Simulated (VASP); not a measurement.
## Ruthenium: structure and properties in VASP

How well does PBEsol reproduce what experiment finds for Ruthenium? The cell is relaxed first, and properties follow on it. The steps: full relaxation (PBEsol), second relaxation, density, ELF and potential (PBEsol), bands along the symmetry lines (PBEsol), total and projected DOS (PBEsol), zone-centre phonons (PBEsol) and field gradients at the nuclei (PBEsol). Left out of this account: 1 further run (vcrelax: a spoilt try). The start is a cell from a database of measured crystal structures.

Main program and level: VASP 6.6.1; PBEsol; plane waves and PAW (Ru_pv).

**Measured values to reproduce.**

For Ru, hexagonal close-packed (bulk Ru, literature reference value), “A solution for 4-propylguaiacol hydrodeoxygenation without ring saturation” (2024, pmc:11283461) quotes earlier work: lattice constant a (a = b of bulk hcp Ru, quoted experimental value) 2.706 Å [Quoted literature experimental value in the paper's computational methods; no source or …].

### 1. The structure

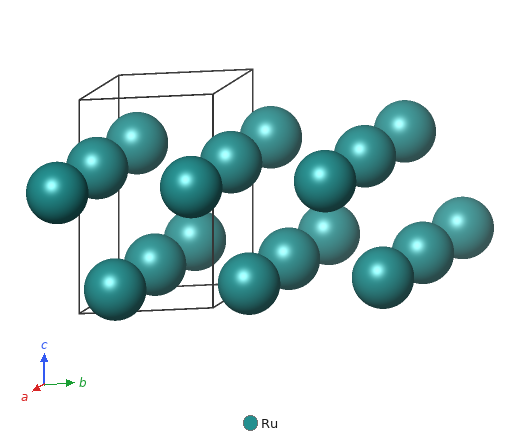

The cell as given, slightly off an axis (ruthenium teal). 3×3×1 cells are drawn.

### 2. Full relaxation (PBEsol)

The start need not lie at this functional's minimum. ISIF = 3 frees volume, shape and positions, and EDIFFG sets the threshold on forces and stress at which the search stops. PBEsol restores the gradient expansion of exchange and is tuned for the cells of solids.

The input, INCAR:

```
SYSTEM = Ru
PREC = Accurate
ENCUT = 400
EDIFF = 1E-06
NELM = 100
ISMEAR = 1
SIGMA = 0.2
LREAL = .FALSE.
ALGO = Normal
GGA = PS
NBANDS = 20
LASPH = .TRUE.
LORBIT = 11
LWAVE = .FALSE.
LCHARG = .FALSE.
KPAR = 2
IBRION = 2
NSW = 60
ISIF = 3
EDIFFG = -0.01
```

The input, POSCAR:

```
Ru
1.0
    2.7058000000      0.0000000000      0.0000000000
   -1.3529000000      2.3432915376      0.0000000000
    0.0000000000      0.0000000000      4.2819000000
Ru
2
Direct
    0.3333333333      0.6666666667      0.2500000000
    0.6666666667      0.3333333333      0.7500000000
```

The input, KPOINTS:

```
Automatic mesh
0
Gamma
9 9 5
0 0 0
```

PAW data sets: Ru_pv (PBE family, release 64).

Started as:

```console
mpirun -np 2 vasp_std
```

The log of the run:

```text
[banner, memory and clock lines left out]
running    2 mpi-ranks, on    1 nodes
 distrk:  each k-point on    1 cores,    2 groups
 distr:  one band on    1 cores,    1 groups

 POSCAR found type information on POSCAR Ru
 POSCAR found :  1 types and       2 ions
|                                                                             |
|               ----> ADVICE to this user running VASP <----                  |
|                                                                             |
|     You enforced a specific xc type in the INCAR file but a different       |
|     [... a line on the potential file left out ...]
|     I HOPE YOU KNOW WHAT YOU ARE DOING!                                     |
|                                                                             |

 LDA part: xc-table for (Slater+PW92), standard interpolation
 POSCAR, INCAR and KPOINTS ok, starting setup
 FFT: planning ... GRIDC
 FFT: planning ... GRID_SOFT
 FFT: planning ... GRID
 WAVECAR not read
 entering main loop
       N       E                     dE             d eps       ncg     rms          rms(c)
DAV:   1     0.244225538856E+03    0.24423E+03   -0.15551E+04  1440   0.130E+03
DAV:   2    -0.170504410582E+02   -0.26128E+03   -0.25401E+03  1500   0.414E+02
DAV:   3    -0.219378739038E+02   -0.48874E+01   -0.48523E+01  1648   0.635E+01
DAV:   4    -0.219754658631E+02   -0.37592E-01   -0.37568E-01  1820   0.532E+00
DAV:   5    -0.219760494821E+02   -0.58362E-03   -0.58216E-03  1652   0.566E-01    0.193E+01
DAV:   6    -0.204643793058E+02    0.15117E+01   -0.34706E+00  1652   0.187E+01    0.478E+00
DAV:   7    -0.203669449539E+02    0.97434E-01   -0.56947E-01  1664   0.564E+00    0.897E-01
DAV:   8    -0.203595002523E+02    0.74447E-02   -0.28331E-02  1632   0.113E+00    0.391E-01
DAV:   9    -0.203575204040E+02    0.19798E-02   -0.34354E-03  1632   0.663E-01    0.577E-02
DAV:  10    -0.203574950116E+02    0.25392E-04   -0.25697E-04  1628   0.157E-01    0.256E-02
DAV:  11    -0.203574970760E+02   -0.20643E-05   -0.85871E-06  1716   0.279E-02    0.218E-03
DAV:  12    -0.203574970934E+02   -0.17449E-07   -0.27876E-07   992   0.503E-03
   1 F= -.20357497E+02 E0= -.20357202E+02  d E =-.203575E+02
 curvature:   0.00 expect dE= 0.000E+00 dE for cont linesearch  0.000E+00
 trial: gam= 0.00000 g(F)=  0.323E-47 g(S)=  0.116E+00 ort = 0.000E+00 (trialstep = 0.100E+01)
 search vector abs. value=  0.116E+00
 bond charge predicted
       N       E                     dE             d eps       ncg     rms          rms(c)
DAV:   1    -0.238223650000E+02   -0.34649E+01   -0.79414E+01  1528   0.980E+01    0.234E+01
DAV:   2    -0.203329066314E+02    0.34895E+01   -0.91683E+00  1480   0.309E+01    0.314E+00
DAV:   3    -0.201763781719E+02    0.15653E+00   -0.65663E-01  1596   0.750E+00    0.306E+00
DAV:   4    -0.202044525600E+02   -0.28074E-01   -0.75686E-02  1576   0.153E+00    0.117E+00
DAV:   5    -0.202098455848E+02   -0.53930E-02   -0.45909E-03  1684   0.555E-01    0.139E-01
DAV:   6    -0.202097418586E+02    0.10373E-03   -0.42877E-04  1580   0.219E-01    0.360E-02
DAV:   7    -0.202097191370E+02    0.22722E-04   -0.80701E-05  1612   0.859E-02    0.106E-02
DAV:   8    -0.202097190945E+02    0.42507E-07   -0.11616E-06  1072   0.106E-02
   2 F= -.20209719E+02 E0= -.20209173E+02  d E =0.147778E+00
[...]
3 F= -.20371351E+02 E0= -.20371014E+02  d E =-.138541E-01
[...]
4 F= -.20371364E+02 E0= -.20371025E+02  d E =-.138665E-01
[...]
5 F= -.20371365E+02 E0= -.20371088E+02  d E =-.166028E-05
 trial-energy change:   -0.000002  1 .order   -0.000003   -0.000026    0.000019
 step:   0.4873(harm=  0.4873)  dis= 0.00000  next Energy=   -20.371371 (dE=-0.741E-05)
 bond charge predicted
       N       E                     dE             d eps       ncg     rms          rms(c)
DAV:   1    -0.203714032468E+02   -0.38566E-04   -0.12140E-03  1472   0.276E-01    0.357E-02
DAV:   2    -0.203713760826E+02    0.27164E-04   -0.37797E-05  1492   0.524E-02    0.138E-02
DAV:   3    -0.203713705528E+02    0.55299E-05   -0.14295E-05  1548   0.259E-02    0.358E-03
DAV:   4    -0.203713704399E+02    0.11286E-06   -0.38084E-07   792   0.722E-03
   6 F= -.20371370E+02 E0= -.20371067E+02  d E =-.686264E-05
 curvature:  -0.24 expect dE=-0.141E-06 dE for cont linesearch -0.114E-06
 trial: gam= 0.00000 g(F)=  0.492E-47 g(S)=  0.579E-06 ort =-0.377E-05 (trialstep = 0.775E+00)
 search vector abs. value=  0.579E-06
 reached required accuracy - stopping structural energy minimisation
```

Run time: 11 s. Hardware: 2 MPI ranks of Intel Xeon 6975P-C (Granite Rapids), shared host; peak memory 0.25 GiB; 20 s of CPU time.

Lines that name or quote the potential files are left out of all logs, and their timing lines are given in words.

From OUTCAR (step 2):

```text
ion  position               nearest neighbor table
   1  0.333  0.667  0.250-   2 2.65   2 2.65   2 2.65   2 2.65   2 2.65   2 2.65
   2  0.667  0.333  0.750-   1 2.65   1 2.65   1 2.65   1 2.65   1 2.65   1 2.65

  LATTYP: Found a hexagonal cell.
 ALAT       =     2.7058000000
 C/A-ratio  =     1.5824894671

 Subroutine GETGRP returns: Found 24 space group operations
 (whereof 12 operations were pure point group operations)

The static configuration has the point symmetry D_3d.
 The point group associated with its full space group is D_6h.

 Found     36 irreducible k-points:

   k-points           NKPTS =     36   k-points in BZ     NKDIM =     36   number of bands    NBANDS=     20

   dimension x,y,z NGX =    18 NGY =   18 NGZ =   28
   dimension x,y,z NGXF=    36 NGYF=   36 NGZF=   56

   ENCUT  =  400.0 eV  29.40 Ry    5.42 a.u.   4.41  4.41  6.98*2*pi/ulx,y,z

   NELECT =      28.0000    total number of electrons

 k-points in reciprocal lattice and weights: Automatic mesh
   0.00000000  0.00000000  0.00000000       0.002
   0.11111111 -0.00000000  0.00000000       0.015
   0.22222222  0.00000000  0.00000000       0.015
   0.33333333  0.00000000  0.00000000       0.015
   0.44444444  0.00000000  0.00000000       0.015
   0.11111111  0.11111111  0.00000000       0.015
   0.22222222  0.11111111  0.00000000       0.030
   0.33333333  0.11111111  0.00000000       0.030
   0.44444444  0.11111111  0.00000000       0.015
[...]
0.33333333  0.22222222  0.40000000       0.059
   0.33333333  0.33333333  0.40000000       0.010

 average (electrostatic) potential at core
       1 -66.7645       2 -66.7645

 E-fermi :  13.2144

 k-point     1 :       0.0000    0.0000    0.0000
  band No.  band energies     occupation
    ...
     11      10.5927      2.00000
     12      11.1062      2.00000
     13      11.1062      2.00000
     14      11.6695      2.00000
     15      11.6695      2.00000
     16      14.3368     -0.00000
     17      14.3368     -0.00000
     18      14.3713     -0.00000
     19      23.3103      0.00000
     20      23.3453      0.00000

 k-point     2 :       0.1111   -0.0000    0.0000
  band No.  band energies     occupation
    ...
     12      11.1198      2.00000
     13      11.1552      2.00000
     14      11.3955      2.00000
     15      11.4567      2.00000
     16      12.3884      2.00000
     17      14.5043     -0.00000
     18      17.0377     -0.00000
     19      23.3025      0.00000
     20      23.3458      0.00000

 k-point     3 :       0.2222    0.0000    0.0000
  band No.  band energies     occupation
    ...
     12      10.8314      2.00000
     13      11.6460      2.00000
     14      11.8398      2.00000
     15      12.0992      2.00000
     16      12.4252      2.00000
     17      14.7974     -0.00000
     18      19.9359      0.00000
     19      23.2380      0.00000
     20      23.3456      0.00000

  Total        0.0031150      0.0031150     -0.0021449      0.0000000      0.0000000      0.0000000
  in kB        0.1878792      0.1878792     -0.1293672      0.0000000      0.0000000      0.0000000
  external PRESSURE =       0.0821304 kB  Pullay stress =       0.0000000 kB

  energy-cutoff  :      400.00
  volume of cell :       26.56
      direct lattice vectors                 reciprocal lattice vectors
     2.686137968  0.000000000  0.000000000     0.372281697  0.214936938 -0.000000000
    -1.343068984  2.326263718 -0.000000000    -0.000000000  0.429873875 -0.000000000
    -0.000000000  0.000000000  4.251120792    -0.000000000  0.000000000  0.235232083

 POSITION                                       TOTAL-FORCE (eV/Angst)
 -----------------------------------------------------------------------------------
     -0.00000      1.55084      1.06278         0.000000     -0.000000      0.000000
      1.34307      0.77542      3.18834        -0.000000      0.000000      0.000000
 -----------------------------------------------------------------------------------
    total drift:                               -0.000000      0.000000     -0.000000

  FREE ENERGIE OF THE ION-ELECTRON SYSTEM (eV)
  ---------------------------------------------------
  free  energy   TOTEN  =       -20.3713704399 eV

  energy  without entropy=      -20.3704613644  energy(sigma->0) =      -20.37106741

 reached required accuracy - stopping structural energy minimisation

 total charge
# of ion       s       p       d       tot
------------------------------------------
    1        0.413   6.335   5.962  12.709
    2        0.413   6.335   5.962  12.709
--------------------------------------------------
tot          0.825  12.669  11.923  25.418

[... 3 further parts left out ...]
```

The k-mesh is coarse for a metal. The PAW data sets were made with PBE, which is usual practice but a small mismatch for other functionals. The run keeps the 24 symmetry operations of its start, so it cannot find a distortion of lower symmetry.

Step by step:

| step | energy less that of the first step (eV) | largest force (eV/Å) | pressure (GPa) | volume (Å³) |
| --- | --- | --- | --- | --- |
| 1 | 0.0000 | 0.0000 | -7.47 | 27.15 |
| 2 | 0.1478 | 0.0000 | 30.29 | 24.74 |
| 3 | -0.0139 | 0.0000 | -0.26 | 26.58 |
| 4 | -0.0139 | 0.0000 | 0.01 | 26.56 |
| 5 | -0.0139 | 0.0000 | -0.02 | 26.56 |
| 6 | -0.0139 | 0.0000 | 0.01 | 26.56 |

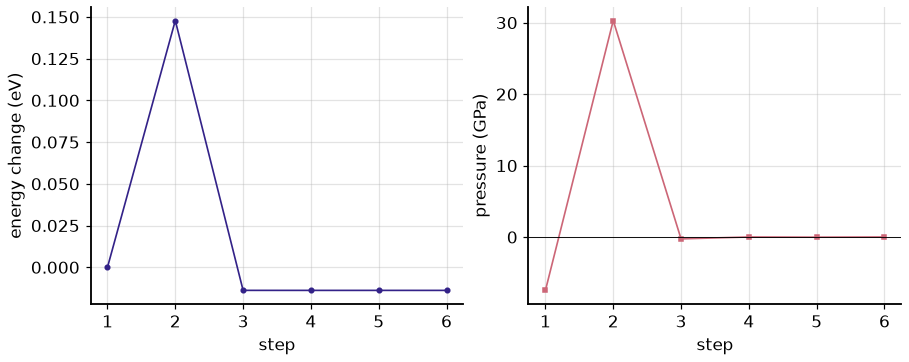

Energy and pressure along the relaxation.

| conventional cell, symmetrised | before | after | change |
| --- | --- | --- | --- |
| a (Å) | 2.706 | 2.686 | -0.7 % |
| b (Å) | 2.706 | 2.686 | -0.7 % |
| c (Å) | 4.282 | 4.251 | -0.7 % |
| volume (Å³/atom) | 13.57 | 13.28 | -2.2 % |

Final coordinates:

```
Ru
1.0
     2.68614    0.00000    0.00000
    -1.34307    2.32626    0.00000
     0.00000    0.00000    4.25112
Ru
2
Direct
  0.33333 0.66667 0.25000
  0.66667 0.33333 0.75000
```

Numbers from this step:

- electrons: 28
- bands: 20
- irreducible k-points: 36
- symmetry operations: 24
- free energy (TOTEN): -20.37 eV
- energy at zero smearing: -20.37 eV
- Fermi energy: 13.21 eV
- pressure: 0.008213 GPa
- metallic: yes
- SCF cycles over all ionic steps: 40

It ends with forces that vanish by symmetry and a pressure of 0.01 GPa. The volume lies -2.2 % from that of the database's start, which holds the thermal and zero-point expansion of its experiment.

(Continued in part 2 of 4.)

[Lines on the potential files, build, host, timing and source positions are cut from VASP's logs without a mark.]

[Logs are printed without paths, hosts, clocks, repeated set-up lines and the standing remarks that a program may print on its own settings, such as how far it seeks lower states.]

[Hosts, paths, dates, database ids (printed as entryN), source tags and the programs' standing remarks are cut or masked in the printed files.]

[A measured line is paired with the nearest computed mode of its activity, which favours agreement.]

[In band tables of VASP the shares of atoms and orbitals are scaled to a sum of 1 inside the atoms' spheres.]
